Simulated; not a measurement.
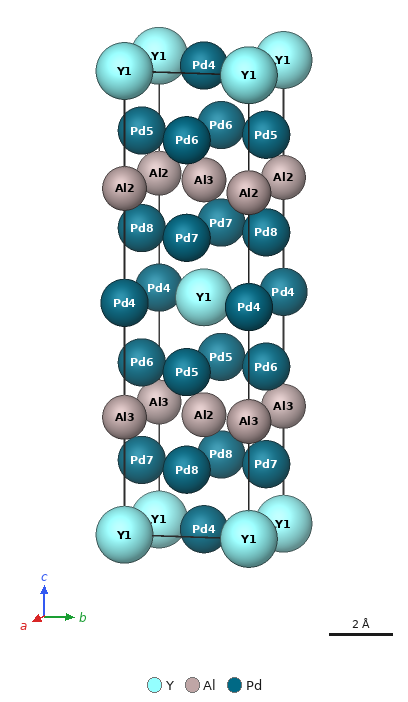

Fig. 1: The structure as given in the input (spheres-only view of the cell 2 times as large as that of the calculation, set on its symmetry axes, seen at an oblique angle; atoms are numbered from 1 in the order of the input).

Single-point calculation, with input and output: YAl₂Pd₅

YAl₂Pd₅ (8 atoms in the cell), computed with DFT, r2SCAN, plane waves, PAW, no spin polarisation.

The structure derives from a Materials Project entry. Figures and captions count atoms from 1; the log counts them from 0 in places.

**Input**
```yaml
crystal:
  lattice:
    - [-2.0552146063, 2.0552146063, 7.4370652429]
    - [2.0552146063, -2.0552146063, 7.4370652429]
    - [2.0552146063, 2.0552146063, -7.4370652429]
  atoms:
    - { symbol: "Y", position: [0.0, 0.0, 0.0] }
    - { symbol: Al, position: [0.7466969394, 0.7466969394, 0.0] }
    - { symbol: Al, position: [0.2533030606, 0.2533030606, 0.0] }
    - { symbol: Pd, position: [0.5, 0.5, 0.0] }
    - { symbol: Pd, position: [0.8552359079, 0.3552359079, 0.5] }
    - { symbol: Pd, position: [0.3552359079, 0.8552359079, 0.5] }
    - { symbol: Pd, position: [0.1447640921, 0.6447640921, 0.5] }
    - { symbol: Pd, position: [0.6447640921, 0.1447640921, 0.5] }
basis:
  ecutwfc: 500
kpoints:
  mp_grid: { grid: [12, 12, 12] }
hamiltonian:
  xc: r2scan
scf:
  occupations: { method: gaussian, width: 0.1 }
  n_extra_bands: 4
output:
  forces: true
  eigenvalues: true
  stress: true
```

Command:
```bash
dft run input.yaml --threads 2 --pin off --max-ram 5120MiB --backend cpu --events-out ev --progress --plain --runs-dir out
```

**Output**
```
basis.fft_grid_basis auto: the FFT boxes are laid along the combinations [[1, 0, 1], [0, 1, 1], [0, 0, 1]] of the cell's own vectors, 4.110, 4.110 and 7.985 Å long. The dense box has 30×30×60 points. Along the cell's own vectors, as sized, it would have 60×60×60, 4.00 times as many. Of the 16 symmetry operations that the crystal satisfies within crystal.symmetry.tolerance (time reversal apart; of a slab, those that keep its plane) the dense box along the cell's own vectors carries 16, and the one as laid loses 12 of those. basis.fft_grid_basis: typed keeps the cell's own vectors: state it where this run's energies or levels are differenced outside the engine with another run's, or held beside a run that keeps those vectors.
scf.n_extra_bands = 4 over 54 filled bands (N_el = 107.0): the run solves 58 bands
Engine: dft, aarch64-unknown-linux-gnu
Pseudopotentials: kind: paw
Pseudopotential: Y, paw, valence charge 11, recommended cutoff 500 eV (meta_gga), Y.paw
Pseudopotential: Al, paw, valence charge 3, recommended cutoff 500 eV (meta_gga), Al.paw
Pseudopotential: Pd, paw, valence charge 18, recommended cutoff 500 eV (meta_gga), Pd.paw
Functional definition: r2SCAN
  parameter k0 = 0.174
  parameter k1 = 0.065
  parameter a1 = 4.9479
  exchange = r2scan_x(k0 = k0, k1 = k1, a1 = a1)
  correlation = r2scan_c
Crystal: 8 atoms, lattice volume = 125.654 Å³
Basis set: ecut = 500 eV, 3187 PW (Γ), FFT grids on a1+a3, a2+a3, a3, exchange–correlation on 120×120×240 points (64 copies of the dense FFT grid, shifted against one another)
Bands: 58, of which v1, the nominal top of the filled ones, is band 54 counted from 1 (53 counted from 0)
Symmetry: 16 space group operations
Space group: I4/mmm (ITA 139), of the structure as read, at distance tolerance 5.0e-5 Å
k-points: 163 of 1728
Non-local potential: Y, projectors of the file, l = 0: 3, l = 1: 2, l = 2: 2, l = 3: 1
Non-local potential: Al, projectors of the file, l = 0: 2, l = 1: 2, l = 2: 1
Non-local potential: Pd, projectors of the file, l = 0: 2, l = 1: 2, l = 2: 2, l = 3: 1
PAW form: soft (Blöchl's): semilocal exchange-correlation on the pseudo side does not see the compensation charge
PAW frozen core: Y, regenerated for the run's functional (the file was generated under x = pbe(κ = 0.804, μ = 0.2195149727645171), c = pbe(β = 0.06672455060314922))
PAW frozen core: Al, regenerated for the run's functional (the file was generated under x = pbe(κ = 0.804, μ = 0.2195149727645171), c = pbe(β = 0.06672455060314922))
PAW frozen core: Pd, regenerated for the run's functional (the file was generated under x = pbe(κ = 0.804, μ = 0.2195149727645171), c = pbe(β = 0.06672455060314922))
PAW one-centre angular grid: Y, 590 points (default); XC on 160 Gauss nodes
PAW one-centre angular grid: Al, 302 points (default); XC on 160 Gauss nodes
PAW one-centre angular grid: Pd, 590 points (default); XC on 160 Gauss nodes
Initial density: superposition of atomic densities (neutral atoms: chi_scale 0, normalization atom), corrected by the library's trained network
Initial wavefunctions: pseudopotential atomic-orbital guess
Functional: x = r2scan, c = r2scan; τ floored in thin density (d = 2e-4 eV/Å³)
SCF iter   1: F=—  HF=-39876.883030 eV  |F-HF|=—  |Δ(HF+E_count)|=         —  Δρ=1.31e-2  dr2=2.17e-1  dr2_τ=6.98e-2  ethr=1.77e-3  ⟨swp⟩=5.1  Hψ=34739  notcnv=0
preconditioner: auto → Kerker (q_TF=auto, 2.656 Å⁻¹)  [metal: Δε(μ)=0.024 eV  Ē_g=7.246 eV  σ=0.100 eV  W_gap=0.13  n_scr=42 (ndim 8)  ℏωp=26.7 eV  f_vac=0.000  D(μ)=1.78/eV (n_scr^D=10)]
SCF iter   2: F=—  HF=-39876.998945 eV  |F-HF|=—  |Δ(HF+E_count)|=   1.16e-1  Δρ=6.58e-3  dr2=3.77e-2  dr2_τ=3.66e-3  ethr=2.03e-4  ⟨swp⟩=2.0  Hψ=15990  notcnv=0  defer=49
SCF iter   3: F=—  HF=-39876.991945 eV  |F-HF|=—  |Δ(HF+E_count)|=   7.00e-3  Δρ=2.58e-3  dr2=1.26e-2  dr2_τ=4.63e-4  ethr=3.53e-5  ⟨swp⟩=2.5  Hψ=16981  notcnv=0  defer=49
SCF iter   4: F=—  HF=-39876.989628 eV  |F-HF|=—  |Δ(HF+E_count)|=   2.32e-3  Δρ=7.19e-4  dr2=7.02e-4  dr2_τ=6.50e-5  ethr=1.18e-5  ⟨swp⟩=2.0  Hψ=14143  notcnv=0  defer=49
SCF iter   5: F=—  HF=-39876.989600 eV  |F-HF|=—  |Δ(HF+E_count)|=   2.80e-5  Δρ=4.36e-4  dr2=3.98e-4  dr2_τ=2.26e-5  ethr=6.56e-7  ⟨swp⟩=2.0  Hψ=14113  notcnv=0  defer=49
SCF iter   6: F=—  HF=-39876.989556 eV  |F-HF|=—  |Δ(HF+E_count)|=   4.37e-5  Δρ=1.25e-4  dr2=4.33e-5  dr2_τ=1.44e-6  ethr=3.72e-7  ⟨swp⟩=2.2  Hψ=12507  notcnv=0  defer=49
SCF iter   7: F=—  HF=-39876.989551 eV  |F-HF|=—  |Δ(HF+E_count)|=   5.04e-6  Δρ=4.34e-5  dr2=2.28e-6  dr2_τ=9.54e-8  ethr=4.05e-8  ⟨swp⟩=2.0  Hψ=14596  notcnv=0  defer=49
SCF iter   8: F=—  HF=-39876.989551 eV  |F-HF|=—  |Δ(HF+E_count)|=   6.05e-7  Δρ=1.41e-5  dr2=3.59e-7  dr2_τ=1.08e-8  ethr=2.13e-9  ⟨swp⟩=2.0  Hψ=13729  notcnv=0  defer=49
SCF iter   9: F=-39876.989552 eV  HF=-39876.989552 eV  |F-HF|=4.95e-10  |Δ(HF+E_count)|=   1.07e-7  Δρ=3.67e-6  dr2=2.43e-8  dr2_τ=1.04e-9  ethr=9.35e-11  ⟨swp⟩=5.2  Hψ=33908  notcnv=0
SCF 1 converged in 9 iterations: F = -39876.989552 eV  dr2 = 2.43e-8
  greatest PAW one-centre occupation: 1.003 electrons in one spin orbital (limit 2), on the Pd atom at site 3 (counted from 0), in its partial waves of l = 0
```

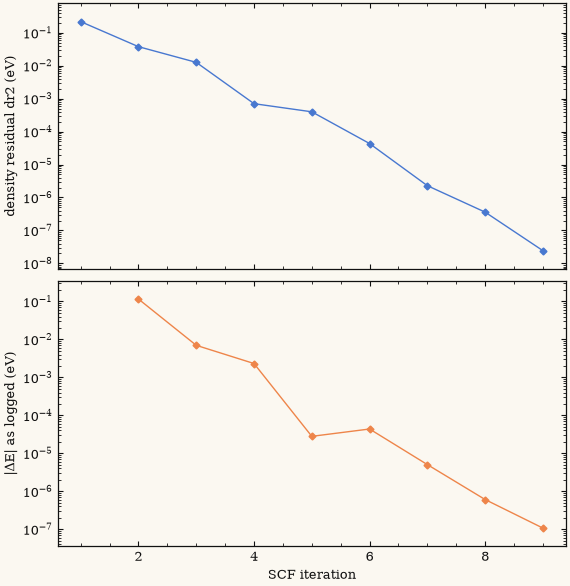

Fig. 2: Convergence of the self-consistent field: density residual dr2 and size of the energy change against the SCF iteration. The residual falls at every step.

```
SCF converged after 9 iterations
Free energy (F): -39876.989552 eV
Harris-Foulkes:  -39876.989552 eV  (|F-HF|=4.95e-10)
Internal energy: -39876.980884 eV  (E = F + TS)
E sigma→0 (E₀):  -39876.985218 eV
Entropy (-TS):   -0.008668 eV (-1.083 meV/atom)
Fermi energy:    16.551759 eV
--- Per-component energies (eV) ---
  E_band       = -1104.603012
  E_kinetic    = 2938.934650
  E_local      = -11663.716295  (includes V_loc(G=0)·N_el)
  E_nonlocal   = 1150.848323
  E_hartree    = 4811.602969
  E_xc         = -1050.113109
  E_vxc        = -1461.428584  (∫ρ·V_xc dr)
  E_paw        = -22648.124482  (= ΣΔE_a)
  E_vpaw       = -1795.826518  (= ΣTr[D̂ρ^β])
  E_aug_tail   = 0.000545  (compensation charges beyond the density's cutoff)
  E_vtau       = 103.381215  (kinetic-family band-sum trace: ∫τ·v_τ [+ j·A + Jᵃ·Aᵃ] dr)
  E_ewald      = -13413.878884
  E_core_change = -2.534602  (= ΣΔE_core)
  E_smearing   = -0.008668  (= −TS)
  E_closure    = 0.000000  (closes the sum)
  Σ components = -39876.989552   (vs F -39876.989552, Δ=0.00e0)
--- Forces (eV/Å), atoms counted from 1 ---
  atom   1  Y      0.00000000    -0.00000000     0.00000000
  atom   2  Al     0.00000000    -0.00000000     0.00028323
  atom   3  Al    -0.00000000     0.00000000    -0.00028323
  atom   4  Pd    -0.00000000     0.00000000    -0.00000000
  atom   5  Pd    -0.00000000     0.00000000    -0.00257380
  atom   6  Pd     0.00000000    -0.00000000    -0.00257380
  atom   7  Pd    -0.00000000    -0.00000000     0.00257380
  atom   8  Pd    -0.00000000    -0.00000000     0.00257380
  max |Σ_I F_I| component: 6.94e-18 eV/Å
--- Stress (GPa, compression-positive) ---
       -0.005622       0.000000       0.000000
        0.000000      -0.005622       0.000000
        0.000000       0.000000      -0.018905
  P = ⅓ Tr σ = -0.0100 GPa (-0.100 kbar)
--- Band table (eV; the first three rows and the last of 163) ---
  k-point 0: bands = ["-70.7192", "-70.7173", "-70.7000", "-70.6983", "-70.1421", "-35.6666", "-35.6666", "-35.6646", "-35.6646", "-35.6604", "-35.6323", "-35.6305", "-35.6029", "-35.5401", "-35.5401", "-35.5369", "-35.5369", "-35.1040", "-35.1040", "-34.9396", "-27.2899", "-6.7010", "-6.6544", "-6.6544", "6.6322", "10.2934", "10.5521", "10.8259", "10.9227", "10.9227", "11.2840", "11.4315", "11.7898", "11.8451", "11.8941", "12.7188", "12.7188", "12.7491", "13.2017", "13.4369", "13.4369", "13.4511", "13.4511", "14.0674", "14.0674", "14.3912", "14.3992", "14.4666", "14.5451", "15.0416", "15.4431", "15.4615", "17.3534", "17.3534", "19.4478", "19.6204", "19.7976", "19.7976"]
  k-point 1: bands = ["-70.7185", "-70.7167", "-70.7007", "-70.6990", "-70.1421", "-35.6679", "-35.6658", "-35.6596", "-35.6581", "-35.6562", "-35.6331", "-35.6294", "-35.6040", "-35.5487", "-35.5458", "-35.5390", "-35.5359", "-35.1041", "-35.1040", "-34.9395", "-27.2891", "-6.6999", "-6.6650", "-6.6599", "6.7594", "10.3951", "10.4490", "10.9208", "10.9833", "11.1053", "11.3643", "11.4990", "11.8169", "11.9117", "11.9860", "12.5878", "12.6656", "12.7950", "13.1820", "13.3837", "13.4562", "13.4605", "13.5090", "13.9726", "14.0025", "14.3876", "14.4076", "14.4549", "14.4851", "14.9563", "15.2143", "15.2957", "17.0973", "17.1997", "18.8663", "19.0528", "19.8409", "20.0063"]
  k-point 2: bands = ["-70.7168", "-70.7149", "-70.7024", "-70.7007", "-70.1421", "-35.6717", "-35.6692", "-35.6574", "-35.6364", "-35.6345", "-35.6333", "-35.6266", "-35.6068", "-35.5721", "-35.5697", "-35.5359", "-35.5330", "-35.1045", "-35.1040", "-34.9393", "-27.2869", "-6.6967", "-6.6899", "-6.6746", "7.1279", "10.1837", "10.7859", "11.1146", "11.1962", "11.4694", "11.5340", "11.6104", "11.8696", "12.1373", "12.2426", "12.2560", "12.5202", "13.0093", "13.2357", "13.3597", "13.4137", "13.4688", "13.5814", "13.7425", "13.8791", "14.1781", "14.2029", "14.3301", "14.4332", "14.6690", "15.0092", "15.0666", "16.6294", "16.9284", "17.9695", "18.3129", "19.5979", "19.9627"]
  k-point 162: bands = ["-70.7191", "-70.7174", "-70.7000", "-70.6983", "-70.1421", "-35.6675", "-35.6675", "-35.6637", "-35.6637", "-35.6624", "-35.6327", "-35.6283", "-35.6026", "-35.5391", "-35.5391", "-35.5379", "-35.5379", "-35.1040", "-35.1040", "-34.9398", "-27.2899", "-6.7014", "-6.6545", "-6.6545", "6.7784", "9.6763", "10.3200", "11.1165", "11.1326", "11.1326", "11.4749", "11.5032", "11.5931", "11.6432", "11.6773", "12.0150", "12.0150", "13.2466", "13.2783", "13.2783", "13.7569", "13.9713", "13.9713", "14.3930", "14.4373", "14.4886", "14.5367", "14.5694", "14.5694", "15.4426", "15.4619", "16.2383", "16.9745", "16.9745", "17.1322", "19.0812", "19.0812", "19.1836"]
```

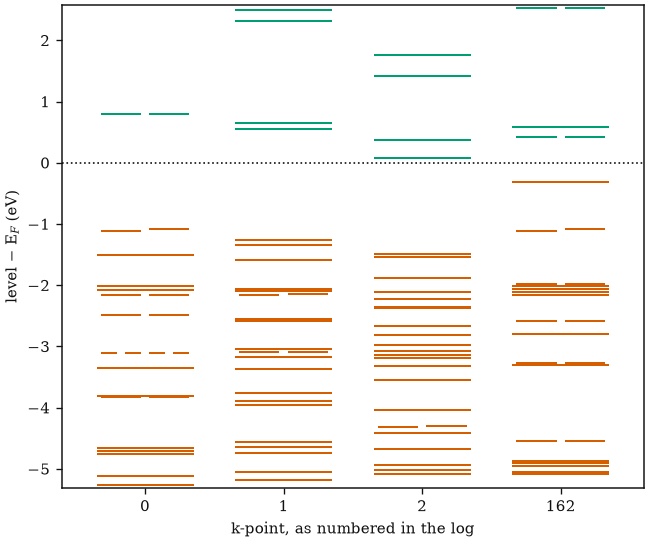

Fig. 3: Kohn–Sham levels near the Fermi level (dotted) at the few k-points that the log prints; levels within 0.02 eV of each other stand side by side. The system is metallic on the full mesh.

**Summary**

```tsv
quantity	value
outcome	converged
space group (tolerance 0.01 Å)	I4/mmm (139)
electrons treated	107
free energy	−39876.9896 eV
Fermi energy	16.552 eV
gap on the k-point mesh	none (metallic)
pressure	−0.01 GPa
largest force (length of the vector)	0.003 eV/Å
hardware	2 threads of Arm Neoverse V1, 24 GiB of memory available, shared host
wall time	79 s (CPU time 2.6 min)
peak memory	1.3 GiB
```

**Notes**

Settings chosen away from the usual ones: scf.n_extra_bands set to 4.
